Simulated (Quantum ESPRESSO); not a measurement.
## ZrPbO3 (Pm-3m): the double well of a soft mode

Aim: the energy of ZrPbO3 (Pm-3m) along its softest mode at Γ, fitted by an even polynomial.

Main program and level: Quantum ESPRESSO 7.5; DFT LDA, scalar-relativistic, plane waves, PseudoDojo norm-conserving pseudopotentials.

## (1) Set-up

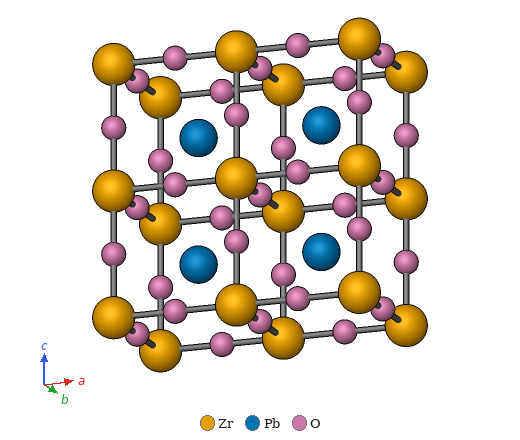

Start, viewed from a free direction; zirconium orange, lead blue, oxygen pink. 2×1×2 cells are drawn. Some periodic images of atoms are drawn too.

As a file:

```cif
data_structure
_symmetry_space_group_name_H-M 'Pm-3m'
_symmetry_Int_Tables_number 221
_cell_length_a 4.1078
_cell_length_b 4.1078
_cell_length_c 4.1078
_cell_angle_alpha 90.000
_cell_angle_beta 90.000
_cell_angle_gamma 90.000
_cell_volume 69.31
loop_
_atom_site_label
_atom_site_type_symbol
_atom_site_symmetry_multiplicity
_atom_site_Wyckoff_symbol
_atom_site_fract_x
_atom_site_fract_y
_atom_site_fract_z
_atom_site_occupancy
Zr1 Zr 1 a 0.00000 0.00000 0.00000 1
Pb1 Pb 1 b 0.50000 0.50000 0.50000 1
O1 O 3 d 0.50000 0.00000 0.00000 1
```

This is the cell after its relaxation at this level of theory, not the database cell from which that began.

## (2) The unstable mode

Linear response at Γ, with the sum rule, finds imaginary modes; the lowest is taken, along z where it is degenerate, and its pattern is scaled so that the atom that moves most moves by Q. Cutoff 92 Ry, k mesh 8×8×8.

Log:

```text
[banners, grids, parts of the stress and lines that vanish by symmetry left out]
Program DYNMAT v.7.5
     Reading Dynamical Matrix from file g.dyn
     ...Force constants read
     ...epsilon and Z* read
     A direction for q was not specified:TO-LO splitting will be absent

     Polarizability (A^3 units)
     multiply by 0.336884 for Clausius-Mossotti correction
        32.571565    0.000000    0.000000
         0.000000   32.571565    0.000000
[...]
IR activities are in (D/A)^2/amu units

# mode   [cm-1]    [THz]      IR
    1   -141.50   -4.2421   25.8355
    2   -141.50   -4.2421   25.8355
[...]
14    578.03   17.3290   26.5061
   15    578.03   17.3290   26.5061

Electronic dielectric permittivity tensor (relative, adimensional)
[...]
... with zone-center polar mode contributions
[...]
-0.000000   22.618811    0.000000
        -0.000000    0.000000   22.618811

=------------------------------------------------------------------------------=
   JOB DONE.
=------------------------------------------------------------------------------=
[end of the log left out, with the tail of the file of modes that dynmat.x writes under the same name]
```

The mode has the frequency 141.5i cm⁻¹ and the mass m = Σ Mᵢ uᵢ² = 47.25 u for this scaling.

```tsv
atom	x	y	z
Zr1	0.000	0.000	0.108
Pb2	0.000	0.000	-0.234
O3	0.000	0.000	1.000
O4	0.000	0.000	0.419
O5	0.000	0.000	1.000
```

## (3) Energies along the mode

Single points at fixed cell, with no other coordinate relaxed.

From the run at Q = 0.056 Å; the symmetric cell has -4644.5720 eV:

Log:

```text
[banners, grids, parts of the stress and lines that vanish by symmetry left out]
[banner, memory and clock lines left out]
Program PWSCF v.7.5

[...]
kinetic-energy cutoff     =      92.0000  Ry
     charge density cutoff     =     368.0000  Ry
     scf convergence threshold =      1.0E-11
[...]
Exchange-correlation= SLA  PW   NOGX NOGC
                           (   1   4   0   0   0   0   0)
[...]
8 Sym. Ops. (no inversion) found
[...]
number of k points=    75
[...]
End of self-consistent calculation
[...]
highest occupied, lowest unoccupied level (ev):     9.9603   12.3292
!    total energy              =    -341.37013779 Ry
[...]
convergence has been achieved in  18 iterations
[...]
atom    1 type  1   force =     0.00000000    0.00000000    0.00171509
     atom    2 type  2   force =     0.00000000    0.00000000   -0.00769103
     atom    3 type  3   force =     0.00000000    0.00000000    0.00246933
     atom    4 type  3   force =     0.00000000    0.00000000    0.00103729
     atom    5 type  3   force =     0.00000000    0.00000000    0.00246933
     Total force =     0.008681     Total SCF correction =     0.000000

     XML data file, charge density, pseudopotentials, collected wavefunctions
```

The point at Q = 0.449 Å is held back.

```tsv
Q (Å)	energy change (meV/cell)
0	0.00
0.056	-5.38
0.112	-20.59
0.168	-43.04
0.225	-69.27
0.281	-93.43
0.337	-110.57
0.393	-114.97
0.449	?
0.505	-62.04
```

## (4) The fit

Least squares on E = a Q² + b Q⁴ + c Q⁶ gives a = -1712 meV/Å², b = 7061 meV/Å⁴ and c = -5115 meV/Å⁶. The minimum lies at Q = 0.378 Å, 115.3 meV a cell below the symmetric structure.

The curvature at Q = 0 is m ω² = 2a, so ω = 521.47 √(2a/m) cm⁻¹ with a in eV/Å² and m in u: 140.4i cm⁻¹, against 141.5i from linear response. At Q = 0.449 Å the fit predicts -99.96 meV.

## (5) The point that was held back

Log:

```text
[banners, grids, parts of the stress and lines that vanish by symmetry left out]
[banner, memory and clock lines left out]
Program PWSCF v.7.5

[...]
kinetic-energy cutoff     =      92.0000  Ry
     charge density cutoff     =     368.0000  Ry
     scf convergence threshold =      1.0E-11
[...]
Exchange-correlation= SLA  PW   NOGX NOGC
                           (   1   4   0   0   0   0   0)
[...]
8 Sym. Ops. (no inversion) found
[...]
number of k points=    75
[...]
End of self-consistent calculation
[...]
highest occupied, lowest unoccupied level (ev):    10.0801   12.2143
!    total energy              =    -341.37714929 Ry
[...]
convergence has been achieved in  16 iterations
[...]
atom    1 type  1   force =     0.00000000    0.00000000    0.05168123
     atom    2 type  2   force =     0.00000000    0.00000000   -0.02085327
     atom    3 type  3   force =     0.00000000    0.00000000   -0.01312879
     atom    4 type  3   force =     0.00000000    0.00000000   -0.00457039
     atom    5 type  3   force =     0.00000000    0.00000000   -0.01312879
     Total force =     0.058919     Total SCF correction =     0.000002

     XML data file, charge density, pseudopotentials, collected wavefunctions
```

It lies at -100.78 meV, 0.82 meV from the prediction.

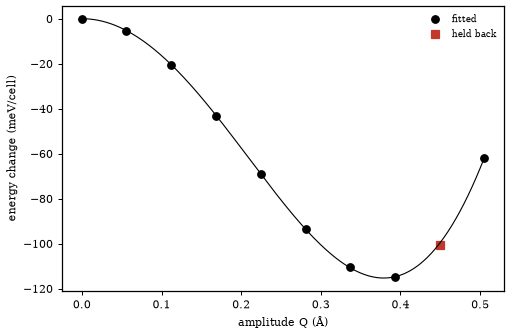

Energy along the mode, with the fit.

## (6) Outcome

```
depth of the well        : 115.3 meV a cell
amplitude at the minimum : 0.38 Å
```

What this shows: Along this mode ZrPbO3 (Pm-3m) gains 115.3 meV a cell at Q = 0.38 Å, which is 4.46 times k_BT at 300 K. The curvature of the fit and the linear response differ by 1 % in frequency. Strain and the other modes were held fixed; relaxing them can only deepen the well. A depth for one cell is no transition temperature: that needs the coupling between cells.

Wall times in the study that this comes from, which may hold more runs than are used here (LDA, ZrPbO3, 5 atoms, k-mesh 8×8×8, cutoff 92 Ry), on shared hosts:

| program | run | hardware | runs | wall time |
| --- | --- | --- | --- | --- |
| Quantum ESPRESSO's pw.x | SCF | 4 MPI ranks of Arm Neoverse V1 | 10 | 41 to 95 s each |
| Quantum ESPRESSO's ph.x | phonons by linear response | 4 MPI ranks of Arm Neoverse V1 | 1 | 25 min |
| Quantum ESPRESSO's dynmat.x | zone-centre modes, IR and Raman | 1 thread of Arm Neoverse V1 | 1 | 0.48 s |

Each time is that of one step. Some steps read the files of earlier runs, which need not all be listed here.

[Host names and launcher messages were left out of these logs when they were recorded.]

[Logs are printed without paths, hosts, clocks, repeated set-up lines and the standing remarks that a program may print on its own settings, such as how far it seeks lower states.]

[Hosts, paths, dates, database ids (printed as entryN), source tags and the programs' standing remarks are cut or masked in the printed files.]
